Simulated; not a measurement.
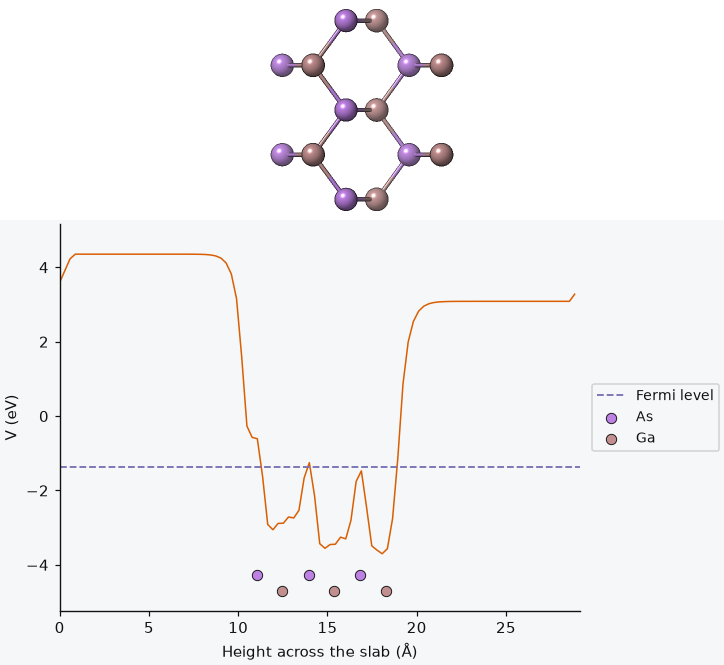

Plane-averaged electrostatic potential energy of an electron across the slab; circles at the bottom mark the heights of the atoms. The structure is drawn too.

Calculation on GaAs (slab), 6 atoms in the cell.

DFT PBE, scalar-relativistic, plane waves, PAW, no spin polarisation, 9×9×1 k mesh.

### Read off the work function of each face.

The work function is 4.45 eV at the right face and 5.71 eV at the left.

### How thick are slab and vacuum?

The outermost atoms are 7.2 Å apart, which leaves 21.9 Å of vacuum in a cell 29.1 Å high.

### Do the two faces differ, and what does that say about the slab's dipole?

The vacuum level is 1.27 eV higher at the left than at the right, so the slab carries a dipole along its normal; the ramp in the vacuum, at or near the edge of the plot, is the dipole correction that keeps each side flat.

Time and hardware: the PBE single point behind this (6 atoms in its input) took 4.1 s on 4 threads of AMD EPYC 9R45 (Zen 5), with a peak memory of 1.1 GiB. The host was shared, so the time is rough. The program was a development build.
